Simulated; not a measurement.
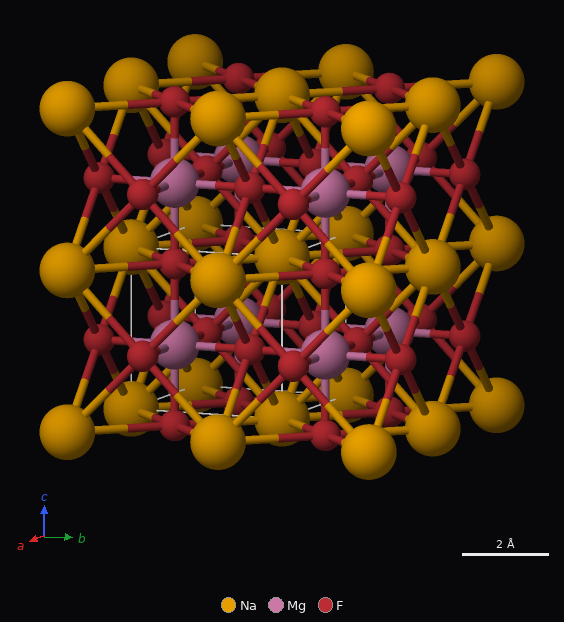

Figure 1. The structure (ball-and-stick view of the cell of the calculation, repeated 2 × 2 × 2, seen slightly off an axis). An atom can appear more than once, as a periodic image.

Single-point calculation, with input and output: NaMgF$_{3}$

The run: single-point calculation of NaMgF$_{3}$ (Pm-3m, 5 atoms in the cell). Method and program: DFT, PBE, plane waves, PAW, no spin polarisation.

The structure derives from a Materials Project entry. The geometry comes from this level: r2SCAN (a point of a series of volumes). It belongs to a series of runs on one base structure; here: volume -4%.

The input:
```yaml
crystal:
  lattice:
    - [3.8343511526, 0.0, 0.0]
    - [0.0, 3.8343511526, 0.0]
    - [0.0, 0.0, 3.8343511526]
  atoms:
    - { symbol: Na, position: [0.0, 0.0, 0.0] }
    - { symbol: Mg, position: [0.5, 0.5, 0.5] }
    - { symbol: F, position: [0.5, 0.5, 0.0] }
    - { symbol: F, position: [0.5, 0.0, 0.5] }
    - { symbol: F, position: [0.0, 0.5, 0.5] }
kpoints:
  mp_grid: { grid: [4, 4, 4] }
hamiltonian:
  xc: pbe
scf:
  occupations: { method: fermi_dirac, width: 0.02 }
  n_extra_bands: 5
output:
  forces: true
  stress: true
  eigenvalues: true
basis:
  ecutwfc: 260
```

Hardware: 2 threads of Arm Neoverse V2, 24 GiB of memory available, shared host.

Run as:
```bash
dft run input.yaml --threads 2 --pin off --max-ram 3686MiB --backend cpu --events-out ev --progress --plain --runs-dir out
```

What the program printed:
```
Warning: basis.ecutwfc = 260 eV is below the records' recommended 420 eV, and the density's cutoff is lower with it unless basis.ecutrho_ratio is high enough to keep the records' density cutoff: compare with a run at a higher cutoff
scf.n_extra_bands = 5 over 20 filled bands (N_el = 40.0): the run solves 25 bands
Engine: dft, aarch64-unknown-linux-gnu
Pseudopotentials: kind: paw
Pseudopotential: Na, paw, valence charge 9, recommended cutoff 420 eV (normal), Na.paw
Pseudopotential: Mg, paw, valence charge 10, recommended cutoff 420 eV (normal), Mg.paw
Pseudopotential: F, paw, valence charge 7, recommended cutoff 420 eV (normal), F.paw
Functional definition: PBE
  parameter kappa = 0.804
  parameter beta = 0.06672455060314922
  exchange = pbe_x(kappa = kappa, mu = beta*pi^2/3)
  correlation = pbe_c(beta = beta)
Crystal: 5 atoms, lattice volume = 56.374 Å³
Basis set: ecut = 260 eV, 515 PW (Γ), exchange–correlation on 48×48×48 points (8 copies of the dense FFT grid, shifted against one another)
Bands: 25, of which v1, the nominal top of the filled ones, is band 20 counted from 1 (19 counted from 0)
Symmetry: 48 space group operations
Space group: Pm-3m (ITA 221), of the structure as read, at distance tolerance 3.8e-5 Å
k-points: 10 of 64
Non-local potential: Na, projectors of the file, l = 0: 3, l = 1: 2, l = 2: 1
Non-local potential: Mg, projectors of the file, l = 0: 3, l = 1: 2, l = 2: 1
Non-local potential: F, projectors of the file, l = 0: 2, l = 1: 2, l = 2: 1
PAW form: soft (Blöchl's): semilocal exchange-correlation on the pseudo side does not see the compensation charge
PAW one-centre angular grid: Na, 110 points (default); XC on 64 Gauss nodes
PAW one-centre angular grid: Mg, 110 points (default); XC on 64 Gauss nodes
PAW one-centre angular grid: F, 110 points (default); XC on 64 Gauss nodes
Initial density: superposition of atomic densities (neutral atoms: chi_scale 0, normalization atom), corrected by the library's trained network
Initial wavefunctions: pseudopotential atomic-orbital guess
Functional: x = pbe(κ = 0.804, μ = 0.2195149727645171), c = pbe(β = 0.06672455060314922)
SCF iter   1: F=—  HF=-5836.266762 eV  |F-HF|=—  |Δ(HF+E_count)|=         —  Δρ=6.90e-2  dr2=7.12e-1  ethr=1.77e-3  ⟨swp⟩=6.2  Hψ=1103  notcnv=0
preconditioner: auto → Resta (q_TF=auto, 2.577 Å⁻¹)  ε∞=2.5  [insulator: Δε(μ)=6.018 eV  Ē_g=21.758 eV  σ=0.020 eV  W_gap=1.00  n_scr=18 (ndim 8)  ℏωp=27.1 eV  f_vac=0.096  D(μ)=0.00/eV (n_scr^D=0)  ε∞_Penn≈2.5]
SCF iter   2: F=—  HF=-5836.045657 eV  |F-HF|=—  |Δ(HF+E_count)|=   2.21e-1  Δρ=2.01e-2  dr2=5.68e-2  ethr=1.77e-3  ⟨swp⟩=2.0  Hψ=506  notcnv=0  defer=10
SCF iter   3: F=—  HF=-5836.052484 eV  |F-HF|=—  |Δ(HF+E_count)|=   6.83e-3  Δρ=1.03e-2  dr2=1.34e-2  ethr=1.42e-4  ⟨swp⟩=2.0  Hψ=280  notcnv=0  defer=10
SCF iter   4: F=—  HF=-5836.055306 eV  |F-HF|=—  |Δ(HF+E_count)|=   2.82e-3  Δρ=2.48e-3  dr2=7.54e-4  ethr=3.36e-5  ⟨swp⟩=2.0  Hψ=289  notcnv=0  defer=10
SCF iter   5: F=—  HF=-5836.055421 eV  |F-HF|=—  |Δ(HF+E_count)|=   1.15e-4  Δρ=3.15e-4  dr2=1.02e-5  ethr=1.88e-6  ⟨swp⟩=2.2  Hψ=409  notcnv=0  defer=10
SCF iter   6: F=—  HF=-5836.057097 eV  |F-HF|=—  |Δ(HF+E_count)|=   1.68e-3  Δρ=8.49e-5  dr2=2.14e-6  ethr=2.55e-8  ⟨swp⟩=2.0  Hψ=440  notcnv=0  defer=10
SCF iter   7: F=-5836.057096 eV  HF=-5836.057096 eV  |F-HF|=5.84e-8  |Δ(HF+E_count)|=   5.62e-7  Δρ=1.38e-5  dr2=4.60e-8  ethr=2.50e-10  ⟨swp⟩=6.9  Hψ=1204  notcnv=0
SCF 1 converged in 7 iterations: F = -5836.057096 eV  dr2 = 4.60e-8
  greatest PAW one-centre occupation: 1.012 electrons in one spin orbital (limit 2), on the Na atom at site 0 (counted from 0), in its partial waves of l = 1
SCF converged after 7 iterations
Free energy (F): -5836.057096 eV
Harris-Foulkes:  -5836.057096 eV  (|F-HF|=5.84e-8)
Internal energy: -5836.057096 eV  (E = F + TS)
E sigma→0 (E₀):  -5836.057096 eV
Fermi energy:    5.417195 eV
--- Per-component energies (eV) ---
  E_band       = -639.763844
  E_kinetic    = 862.420675
  E_local      = -4365.299477  (includes V_loc(G=0)·N_el)
  E_nonlocal   = 397.893721
  E_hartree    = 1567.251522
  E_xc         = -321.094094
  E_vxc        = -412.135316  (∫ρ·V_xc dr)
  E_paw        = -1148.049930  (= ΣΔE_a)
  E_vpaw       = -257.179754  (= ΣTr[D̂ρ^β])
  E_aug_tail   = 0.028011  (compensation charges beyond the density's cutoff)
  E_ewald      = -2829.207524
  E_smearing   = -0.000000  (= −TS)
  E_closure    = -0.000000  (closes the sum)
  Σ components = -5836.057096   (vs F -5836.057096, Δ=0.00e0)
--- Forces (eV/Å), atoms counted from 1 ---
  atom   1  Na    -0.00000000    -0.00000000    -0.00000000
  atom   2  Mg     0.00000000    -0.00000000     0.00000000
  atom   3  F      0.00000000    -0.00000000    -0.00000000
  atom   4  F      0.00000000    -0.00000000    -0.00000000
  atom   5  F      0.00000000     0.00000000    -0.00000000
  max |Σ_I F_I| component: 5.86e-29 eV/Å
--- Stress (GPa, compression-positive) ---
        4.865376      -0.000000       0.000000
        0.000000       4.865376       0.000000
        0.000000       0.000000       4.865376
  P = ⅓ Tr σ = 4.8654 GPa (48.654 kbar)
--- Band table (eV; the first three rows and the last of 10) ---
  k-point 0: bands = ["-67.9949", "-46.0632", "-34.7484", "-34.7484", "-34.7484", "-18.6177", "-17.9314", "-17.9314", "-17.9314", "-17.7210", "-17.7210", "-0.4799", "-0.4799", "-0.4799", "1.5826", "1.5826", "1.5826", "1.7834", "1.7834", "1.7834", "8.6136", "16.2278", "16.2278", "16.7624", "18.7148"]
  k-point 1: bands = ["-67.9951", "-46.0640", "-34.7663", "-34.7514", "-34.7514", "-18.5479", "-17.9691", "-17.9362", "-17.9362", "-17.7415", "-17.7253", "-0.4556", "-0.3679", "-0.3679", "1.0951", "1.3753", "1.4009", "1.4009", "1.7125", "1.7125", "9.6417", "14.5421", "16.9668", "17.3637", "18.1185"]
  k-point 2: bands = ["-67.9956", "-46.0655", "-34.7837", "-34.7595", "-34.7595", "-18.4817", "-17.9543", "-17.9483", "-17.9483", "-17.8168", "-17.7466", "-0.2864", "-0.2864", "-0.2563", "0.2937", "1.0614", "1.0614", "1.1051", "1.6987", "1.6987", "11.7037", "12.1508", "17.8041", "17.8041", "17.8316"]
  k-point 9: bands = ["-67.9950", "-46.0645", "-34.7764", "-34.7764", "-34.7764", "-17.9650", "-17.9650", "-17.9650", "-17.9223", "-17.9223", "-17.9223", "-1.8684", "-0.2163", "-0.2163", "-0.2163", "0.8423", "0.8423", "2.0625", "2.0625", "2.0625", "13.0753", "15.7686", "15.7686", "15.7686", "16.2294"]
```

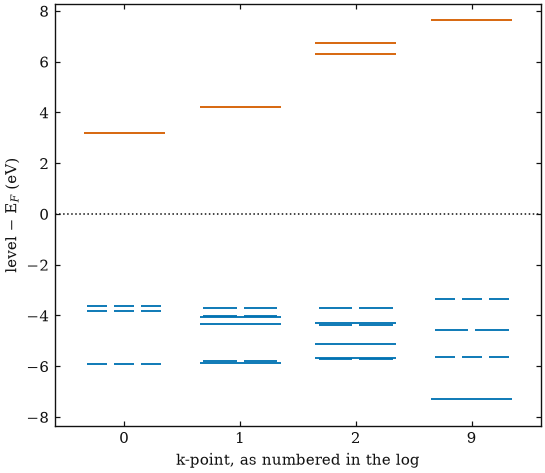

Figure 2. Kohn–Sham levels near the Fermi level (dotted) at the few k-points that the log prints; levels within 0.02 eV of each other stand side by side. Among these points the highest filled and lowest empty levels are 6.55 eV apart; the gap on the full mesh, 6.43 eV, has an edge at a point that isn't printed.

Results in brief:

```json
{"quantity": "outcome", "value": "converged"}
{"quantity": "space group (tolerance 0.01 Å)", "value": "Pm-3m (221)"}
{"quantity": "electrons treated", "value": "40"}
{"quantity": "free energy", "value": "−5836.0571 eV"}
{"quantity": "Fermi energy", "value": "5.417 eV"}
{"quantity": "gap on the k-point mesh", "value": "6.43 eV"}
{"quantity": "pressure", "value": "4.87 GPa"}
{"quantity": "largest force (length of the vector)", "value": "under 0.001 eV/Å"}
{"quantity": "peak memory", "value": "0.25 GiB"}
```

Remarks:

The program warns: the cutoff is below the recommended one.

Run time: the PBE single point behind this (5 atoms in its input) needed 0.42 s of wall time on 2 threads of Arm Neoverse V2. The machine was shared with other jobs. The program was a development build.
